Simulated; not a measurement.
**InP: a line through a two-coordinate scan**

How does the energy of InP (P6_3mc, No. 186; 4 atoms in the cell) vary with lattice constant c, at lattice constant a (and b) = 3.905 Å?

Computed with an electronic-structure code (DFT LDA, scalar-relativistic, plane waves, PAW, unless a step's input says otherwise).

17 further runs of the same task are left out: 17 set aside as unsound or not needed.

## Step 1: Starting point

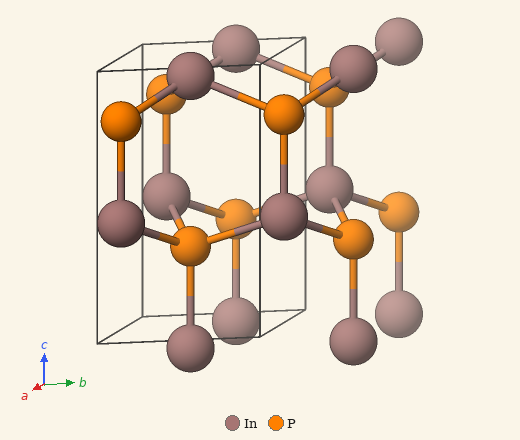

The starting structure, seen slightly off an axis (indium brown, phosphorus orange). 2×2×1 cells are drawn. Atoms on the faces are drawn again on the opposite ones.

Coordinates:

```
In P
1.0
     4.11094    0.00000    0.00000
    -2.05547    3.56018    0.00000
     0.00000    0.00000    6.75437
In P
2 2
Direct
  0.66667 0.33333 0.50033
  0.33333 0.66667 0.00033
  0.66667 0.33333 0.87467
  0.33333 0.66667 0.37467
```

It goes back to an entry of the Materials Project, which need not be the stable form.

This cell was relaxed beforehand with the same method: volume 24.71 Å³/atom, gap on the mesh 0.64 eV.

## Step 2: Plan of the line

The energy is mapped over the lattice constants a and c of the conventional cell.

The axes are (1) lattice constant a (and b): 7 values from 3.905 to 4.316 Å; (2) lattice constant c: 7 values from 6.417 to 7.092 Å.

Nothing else is relaxed (fractional coordinates fixed). Energies count from the relaxed crystal. Points are written as (first, second).

## Step 3: Point (3.905 Å, 6.417 Å)

Contents of input.yaml:

```yaml
crystal:
  lattice:
    - [3.9054, 0.0, 0.0]
    - [-1.9527, 3.3821756119, 0.0]
    - [0.0, 0.0, 6.4166]
  atoms:
    - { symbol: In, position: [0.6666666667, 0.3333333333, 0.5003281231] }
    - { symbol: In, position: [0.3333333333, 0.6666666667, 0.0003281231] }
    - { symbol: P, position: [0.6666666667, 0.3333333333, 0.8746728769] }
    - { symbol: P, position: [0.3333333333, 0.6666666667, 0.3746728769] }
basis:
  ecutwfc: 420
kpoints:
  mp_grid: { grid: [9, 9, 4] }
hamiltonian:
  xc: lda
  pseudopotentials: { kind: paw, paw: { folder: soft_1 } }
scf:
  occupations: { method: gaussian, width: 0.05 }
output:
  forces: true
  stress: true
  eigenvalues: true
```

The run is started by

```sh
> dft run input.yaml --threads 1 --pin off --max-ram 2048MiB --backend cpu --events-out ev --progress --plain --runs-dir out
```

What it wrote, cut to the lines that bear on the results:

```text
Warning: <dir> the record states the generating functional pbe (its physics header spells it `PBE`), which answers neither for hamiltonian.xc's functional nor for the lda family's — results may be inconsistent (PPs are generated against a specific XC)
[...]
Warning: RAYON_NUM_THREADS=1 ignored (pool sized by the plan → 1); use --threads N
[...]
Pseudopotentials: kind: paw
Pseudopotential: In, paw, valence charge 13, recommended cutoff 420 eV (normal), <dir>
Pseudopotential: P, paw, valence charge 5, recommended cutoff 420 eV (normal), <dir>
Functional definition: SPW92
[...]
Crystal: 4 atoms, lattice volume = 84.755 Å³
Basis set: ecut = 420 eV, 1677 PW (Γ)
Bands: 22, of which v1, the nominal top of the filled ones, is band 18 counted from 1 (17 counted from 0)
Symmetry: 12 space group operations
Space group: P63mc (ITA 186), of the structure as read, at distance tolerance 4.4e-5 Å
k-points: 36 of 324 (time reversal used)
[...]
SCF iter   1: F=—  HF=-12367.291709 eV  |F-HF|=—  |Δ(HF+E_count)|=         —  Δρ=4.10e-2  dr2=2.02e0  ethr=3.10e-3  ⟨swp⟩=8.6  Hψ=4887  notcnv=0
[...]
SCF iter   8: F=-12366.594624 eV  HF=-12366.594624 eV  |F-HF|=2.93e-10  |Δ(HF+E_count)|=   1.97e-8  Δρ=1.16e-6  dr2=1.43e-9  ethr=1.34e-10  ⟨swp⟩=2.8  Hψ=2639  notcnv=0
[...]
SCF converged after 8 iterations
Free energy (F): -12366.594624 eV
[...]
E sigma→0 (E₀):  -12366.594624 eV
Fermi energy:    9.955208 eV
[...]
--- Forces (eV/Å), atoms counted from 1 ---
  atom   1  In     0.00000000     0.00000000     0.05635902
  atom   2  In     0.00000000    -0.00000000     0.05635902
  atom   3  P      0.00000000     0.00000000    -0.05635914
  atom   4  P      0.00000000    -0.00000000    -0.05635914
[...]
--- Stress (GPa, compression-positive) ---
       15.462703       0.000000       0.000000
        0.000000      15.462703       0.000000
        0.000000       0.000000      15.580294
  P = ⅓ Tr σ = 15.5019 GPa (155.019 kbar)
--- Band table (eV; the first three rows and the last of 36) ---
  k-point 0: bands = ["-5.7281", "-5.4966", "-5.4831", "-5.4831", "-5.4439", "-5.4439", "-5.2637", "-5.2637", "-5.2010", "-5.2010", "-3.7088", "-1.2985", "2.2979", "7.8994", "7.8994", "9.0982", "9.2513", "9.2513", "10.6579", "10.7304", "12.9972", "12.9972"]
[...]
```

Run time: 5.8 s. Hardware: 1 thread of AMD EPYC 7R43 (Zen 3), shared host; peak memory 0.41 GiB.

Energy on the map's scale: 148 meV/atom.

## Step 4: The run at (3.905 Å, 6.529 Å)

input.yaml, as its differences from that of step 3:

```diff
@@ -4,3 +4,3 @@
     - [-1.9527, 3.3821756119, 0.0]
-    - [0.0, 0.0, 6.4166]
+    - [0.0, 0.0, 6.5292]
   atoms:
```

The run is started by

```sh
> dft run input.yaml --threads 1 --pin off --max-ram 2048MiB --backend cpu --events-out ev --progress --plain --runs-dir out
```

What it wrote, cut to the lines that bear on the results:

```text
Warning: <dir> the record states the generating functional pbe (its physics header spells it `PBE`), which answers neither for hamiltonian.xc's functional nor for the lda family's — results may be inconsistent (PPs are generated against a specific XC)
[...]
Warning: RAYON_NUM_THREADS=1 ignored (pool sized by the plan → 1); use --threads N
[...]
[... 4 set-up lines as earlier in the session ...]
[...]
Crystal: 4 atoms, lattice volume = 86.243 Å³
Basis set: ecut = 420 eV, 1689 PW (Γ)
Bands: 22, of which v1, the nominal top of the filled ones, is band 18 counted from 1 (17 counted from 0)
[... 2 set-up lines as earlier in the session ...]
k-points: 36 of 324 (time reversal used)
[...]
SCF iter   1: F=—  HF=-12367.391349 eV  |F-HF|=—  |Δ(HF+E_count)|=         —  Δρ=4.00e-2  dr2=1.97e0  ethr=3.10e-3  ⟨swp⟩=8.3  Hψ=4808  notcnv=0
[...]
SCF iter   8: F=-12366.715625 eV  HF=-12366.715625 eV  |F-HF|=3.73e-10  |Δ(HF+E_count)|=   2.32e-8  Δρ=1.20e-6  dr2=1.56e-9  ethr=1.44e-10  ⟨swp⟩=2.8  Hψ=2658  notcnv=0
[...]
SCF converged after 8 iterations
Free energy (F): -12366.715625 eV
[...]
E sigma→0 (E₀):  -12366.715625 eV
Fermi energy:    9.663004 eV
[...]
--- Forces (eV/Å), atoms counted from 1 ---
  atom   1  In    -0.00000000     0.00000000     0.33681226
  atom   2  In     0.00000000    -0.00000000     0.33681226
  atom   3  P     -0.00000000     0.00000000    -0.33681495
  atom   4  P     -0.00000000    -0.00000000    -0.33681495
[...]
--- Stress (GPa, compression-positive) ---
       14.576126      -0.000000      -0.000000
       -0.000000      14.576126       0.000000
       -0.000000       0.000000      10.620794
  P = ⅓ Tr σ = 13.2577 GPa (132.577 kbar)
--- Band table (eV; the first three rows and the last of 36) ---
  k-point 0: bands = ["-5.8990", "-5.6933", "-5.6933", "-5.6900", "-5.6592", "-5.6592", "-5.4746", "-5.4746", "-5.4190", "-5.4190", "-3.8256", "-1.5925", "2.1613", "7.7557", "7.7557", "8.7890", "9.0060", "9.0060", "10.3187", "10.5124", "12.8308", "12.8308"]
[...]
```

Run time: 5.8 s. Hardware: 1 thread of AMD EPYC 7R43 (Zen 3), shared host; peak memory 0.4 GiB.

Energy on the map's scale: 118 meV/atom.

## Step 5: Point (3.905 Å, 6.642 Å)

input.yaml, as its differences from that of step 4:

```diff
@@ -4,3 +4,3 @@
     - [-1.9527, 3.3821756119, 0.0]
-    - [0.0, 0.0, 6.5292]
+    - [0.0, 0.0, 6.6418]
   atoms:
@@ -23 +23,5 @@
   eigenvalues: true
+  write_density: true
+  write_potential: true
+  elf: true
+  volumetric_format: npy
```

The run is started by

```sh
> dft run input.yaml --threads 1 --pin off --max-ram 2048MiB --backend cpu --events-out ev --progress --plain --runs-dir out
```

What it wrote, cut to the lines that bear on the results:

```text
Warning: <dir> the record states the generating functional pbe (its physics header spells it `PBE`), which answers neither for hamiltonian.xc's functional nor for the lda family's — results may be inconsistent (PPs are generated against a specific XC)
[...]
Warning: RAYON_NUM_THREADS=1 ignored (pool sized by the plan → 1); use --threads N
[...]
[... 4 set-up lines as earlier in the session ...]
[...]
Crystal: 4 atoms, lattice volume = 87.730 Å³
Basis set: ecut = 420 eV, 1715 PW (Γ)
Bands: 22, of which v1, the nominal top of the filled ones, is band 18 counted from 1 (17 counted from 0)
[... 2 set-up lines as earlier in the session ...]
k-points: 36 of 324 (time reversal used)
[...]
SCF iter   1: F=—  HF=-12367.453226 eV  |F-HF|=—  |Δ(HF+E_count)|=         —  Δρ=3.92e-2  dr2=1.94e0  ethr=3.10e-3  ⟨swp⟩=8.2  Hψ=4798  notcnv=0
[...]
SCF iter   8: F=-12366.794082 eV  HF=-12366.794082 eV  |F-HF|=5.49e-10  |Δ(HF+E_count)|=   3.12e-8  Δρ=1.34e-6  dr2=1.99e-9  ethr=1.79e-10  ⟨swp⟩=7.5  Hψ=4963  notcnv=0
[...]
SCF converged after 8 iterations
Free energy (F): -12366.794082 eV
[...]
E sigma→0 (E₀):  -12366.794082 eV
Fermi energy:    9.338621 eV
[...]
--- Forces (eV/Å), atoms counted from 1 ---
  atom   1  In    -0.00000000     0.00000000     0.55296286
  atom   2  In    -0.00000000    -0.00000000     0.55296286
  atom   3  P      0.00000000     0.00000000    -0.55296269
  atom   4  P      0.00000000    -0.00000000    -0.55296269
[...]
--- Stress (GPa, compression-positive) ---
       13.739012       0.000000       0.000000
        0.000000      13.739012       0.000000
        0.000000       0.000000       6.396485
  P = ⅓ Tr σ = 11.2915 GPa (112.915 kbar)
--- Band table (eV; the first three rows and the last of 36) ---
  k-point 0: bands = ["-6.0704", "-5.8990", "-5.8990", "-5.8833", "-5.8692", "-5.8692", "-5.6817", "-5.6817", "-5.6328", "-5.6328", "-3.9390", "-1.8729", "2.0318", "7.6148", "7.6148", "8.4855", "8.7702", "8.7702", "9.9055", "10.3696", "12.5331", "12.6707"]
[...]
```

Wall time 8.3 s (1 thread of AMD EPYC 7R43 (Zen 3), shared host); peak memory 0.42 GiB.

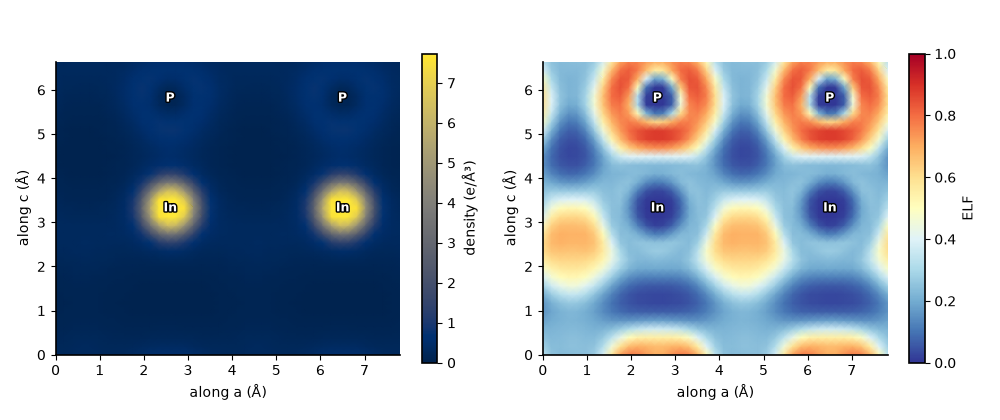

Density (left) and ELF (right) in a lattice plane of the grid's cell (edges 3.91 and 6.64 Å, at 0.333 of the third edge), which holds In and P. Only atoms in the plane are labelled; the density scale stops at 7.73 e/Å³. Both are smooth fields of the valence electrons: close to the nuclei they are not physical.

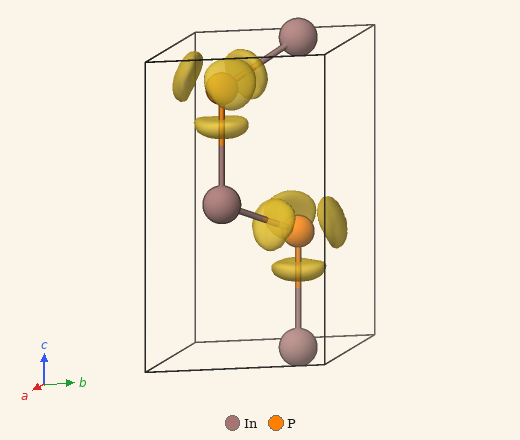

Surface of ELF = 0.82, drawn in one cell.

Maxima of ELF outside the ion cores: 0.89 on the P–In line, 0.8 Å from P; 0.88 in the shell around P, 0.7 Å from P.

Energy on the map's scale: 98 meV/atom.

## Step 6: The run at (3.905 Å, 6.979 Å)

input.yaml, as its differences from that of step 5:

```diff
@@ -4,3 +4,3 @@
     - [-1.9527, 3.3821756119, 0.0]
-    - [0.0, 0.0, 6.6418]
+    - [0.0, 0.0, 6.9795]
   atoms:
@@ -23,5 +23 @@
   eigenvalues: true
-  write_density: true
-  write_potential: true
-  elf: true
-  volumetric_format: npy
```

The run is started by

```sh
> dft run input.yaml --threads 1 --pin off --max-ram 2048MiB --backend cpu --events-out ev --progress --plain --runs-dir out
```

What it wrote, cut to the lines that bear on the results:

```text
Warning: <dir> the record states the generating functional pbe (its physics header spells it `PBE`), which answers neither for hamiltonian.xc's functional nor for the lda family's — results may be inconsistent (PPs are generated against a specific XC)
[...]
Warning: RAYON_NUM_THREADS=1 ignored (pool sized by the plan → 1); use --threads N
[...]
[... 4 set-up lines as earlier in the session ...]
[...]
Crystal: 4 atoms, lattice volume = 92.190 Å³
Basis set: ecut = 420 eV, 1835 PW (Γ)
Bands: 22, of which v1, the nominal top of the filled ones, is band 18 counted from 1 (17 counted from 0)
[... 1 set-up line as earlier in the session ...]
Space group: P63mc (ITA 186), of the structure as read, at distance tolerance 4.5e-5 Å
k-points: 36 of 324 (time reversal used)
[...]
SCF iter   1: F=—  HF=-12367.461167 eV  |F-HF|=—  |Δ(HF+E_count)|=         —  Δρ=3.70e-2  dr2=1.87e0  ethr=3.10e-3  ⟨swp⟩=8.2  Hψ=4711  notcnv=0
[...]
SCF iter   8: F=-12366.833835 eV  HF=-12366.833835 eV  |F-HF|=1.25e-9  |Δ(HF+E_count)|=   6.20e-8  Δρ=1.55e-6  dr2=2.91e-9  ethr=2.35e-10  ⟨swp⟩=3.2  Hψ=2687  notcnv=0
[...]
SCF converged after 8 iterations
Free energy (F): -12366.833835 eV
[...]
E sigma→0 (E₀):  -12366.833835 eV
Fermi energy:    8.410438 eV
[...]
--- Forces (eV/Å), atoms counted from 1 ---
  atom   1  In     0.00000000     0.00000000     0.89652191
  atom   2  In    -0.00000000     0.00000000     0.89652191
  atom   3  P     -0.00000000     0.00000000    -0.89652726
  atom   4  P     -0.00000000    -0.00000000    -0.89652726
[...]
--- Stress (GPa, compression-positive) ---
       11.484140       0.000000       0.000000
        0.000000      11.484140       0.000000
        0.000000       0.000000      -2.762468
  P = ⅓ Tr σ = 6.7353 GPa (67.353 kbar)
--- Band table (eV; the first three rows and the last of 36) ---
  k-point 0: bands = ["-6.5830", "-6.4877", "-6.4877", "-6.4671", "-6.4671", "-6.4535", "-6.2793", "-6.2793", "-6.2469", "-6.2469", "-4.2653", "-2.6397", "1.6771", "7.2081", "7.2081", "7.6002", "8.1167", "8.1167", "8.7013", "9.9553", "11.6297", "12.2234"]
[...]
```

Wall time 5.8 s (1 thread of AMD EPYC 7R43 (Zen 3), shared host); peak memory 0.38 GiB.

On the map this point reads 88 meV/atom.

## Step 7: Point (3.905 Å, 7.092 Å)

input.yaml, as its differences from that of step 6:

```diff
@@ -4,3 +4,3 @@
     - [-1.9527, 3.3821756119, 0.0]
-    - [0.0, 0.0, 6.9795]
+    - [0.0, 0.0, 7.0921]
   atoms:
```

The run is started by

```sh
> dft run input.yaml --threads 1 --pin off --max-ram 2048MiB --backend cpu --events-out ev --progress --plain --runs-dir out
```

What it wrote, cut to the lines that bear on the results:

```text
Warning: <dir> the record states the generating functional pbe (its physics header spells it `PBE`), which answers neither for hamiltonian.xc's functional nor for the lda family's — results may be inconsistent (PPs are generated against a specific XC)
[...]
Warning: RAYON_NUM_THREADS=1 ignored (pool sized by the plan → 1); use --threads N
[...]
[... 4 set-up lines as earlier in the session ...]
[...]
Crystal: 4 atoms, lattice volume = 93.678 Å³
Basis set: ecut = 420 eV, 1883 PW (Γ)
Bands: 22, of which v1, the nominal top of the filled ones, is band 18 counted from 1 (17 counted from 0)
[... 2 set-up lines as earlier in the session ...]
k-points: 36 of 324 (time reversal used)
[...]
SCF iter   1: F=—  HF=-12367.420167 eV  |F-HF|=—  |Δ(HF+E_count)|=         —  Δρ=3.64e-2  dr2=1.87e0  ethr=3.10e-3  ⟨swp⟩=8.2  Hψ=4687  notcnv=0
[...]
SCF iter   8: F=-12366.798011 eV  HF=-12366.798011 eV  |F-HF|=1.57e-9  |Δ(HF+E_count)|=   7.04e-8  Δρ=1.60e-6  dr2=3.19e-9  ethr=2.46e-10  ⟨swp⟩=3.2  Hψ=2679  notcnv=0
[...]
SCF converged after 8 iterations
Free energy (F): -12366.798011 eV
[...]
E sigma→0 (E₀):  -12366.798011 eV
Fermi energy:    8.122848 eV
[...]
--- Forces (eV/Å), atoms counted from 1 ---
  atom   1  In    -0.00000000     0.00000000     0.93157861
  atom   2  In     0.00000000     0.00000000     0.93157861
  atom   3  P      0.00000000     0.00000000    -0.93158445
  atom   4  P      0.00000000     0.00000000    -0.93158445
[...]
--- Stress (GPa, compression-positive) ---
       10.806361       0.000000       0.000000
        0.000000      10.806361      -0.000000
        0.000000      -0.000000      -4.891191
  P = ⅓ Tr σ = 5.5738 GPa (55.738 kbar)
--- Band table (eV; the first three rows and the last of 36) ---
  k-point 0: bands = ["-6.7517", "-6.6745", "-6.6745", "-6.6562", "-6.6562", "-6.6383", "-6.4703", "-6.4703", "-6.4422", "-6.4422", "-4.3707", "-2.8725", "1.5677", "7.0777", "7.0777", "7.3081", "7.9154", "7.9154", "8.3262", "9.8212", "11.3764", "12.0839"]
[...]
```

It took 6.4 s on 1 thread of AMD EPYC 7R43 (Zen 3), shared host; peak memory 0.35 GiB.

That is 97 meV/atom from the zero.

## Step 8: The line in numbers

```
lattice constant c (Å)  step  energy (meV/atom)  slope (meV/atom per Å)  pressure (GPa)  band gap on the k-mesh (eV)  largest force on an atom (eV/Å)
                 6.417     3                148                    −321            15.5                         1.41                             0.06
                 6.529     4                118                    −219            13.3                         1.31                             0.34
                 6.642     5                 98                    −132            11.3                         1.14                             0.55
                 6.754     –                 87                     −58             9.6                         0.95                             0.71
                 6.867     –                 85                       4             8.1                         0.77                             0.83
                 6.979     6                 88                      57             6.7                         0.58                             0.90
                 7.092     7                 97                     101             5.6                         0.41                             0.93
```

Energies count from the relaxed crystal. Rows without a step come from runs not printed here or follow by symmetry. Slopes come from the forces (and the stress, where the cell changes), not from differences of energies.

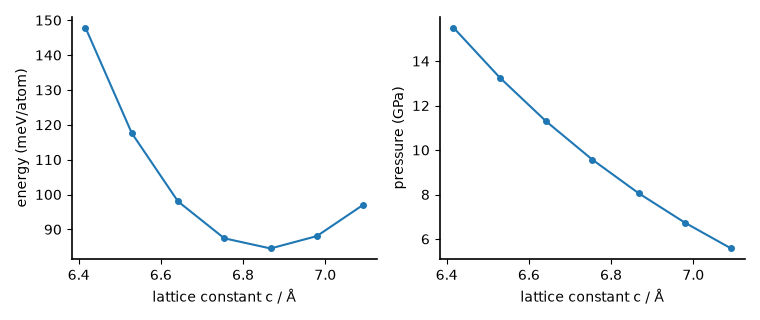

Energy and pressure along the line.

What this shows: The lowest point of the line is at 6.867 Å, 85 meV/atom from the zero. A fit to energies and slopes at the lowest point and its two neighbours puts the minimum at 6.8585 Å, with a curvature of about 510 meV/atom per Å². The highest point computed, at 6.417 Å, lies 63 meV/atom above the lowest. This is one cut through a surface in two coordinates; the map's lowest point lies off it. With the other coordinates free, the energies away from the reference would be the same or lower. The gap on the mesh closes on part of the grid.

The gaps are Kohn-Sham values of a semilocal functional, not quasiparticle or optical gaps. Such gaps usually fall short of the measured ones.
